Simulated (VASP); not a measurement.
# Bands of Mo along high-symmetry lines

Mo (space group Im3̄m, No. 229), a = 3.126 Å. The plot shows bands taken from a PBEsol calculation by VASP (10 × 10 × 10 k-points). Zero is the Fermi level.

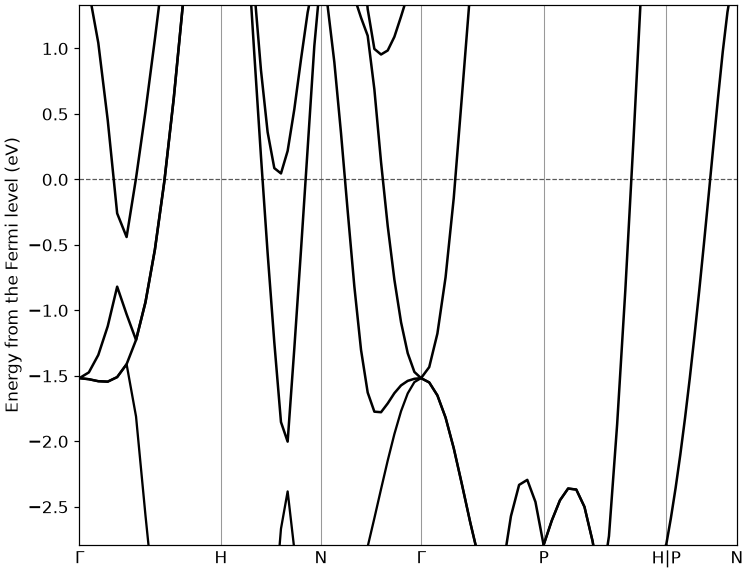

Three bands cross the Fermi level on these lines, so there is no gap. The lowest of them runs from −3.25 eV between P and Γ (about 40 % of the way from P) to 4.04 eV at H. Another, higher up, runs from −1.52 eV at Γ to 4.04 eV at H. The run leaves out spin–orbit coupling, which splits some of these bands by up to a few tenths of an eV.

The run (VASP, SCF and bands, PBEsol, Mo, 1 atom, k-mesh 10×10×10, cutoff 400 eV) took 16 s on 2 MPI ranks of AMD EPYC 7R43 (Zen 3), shared host.
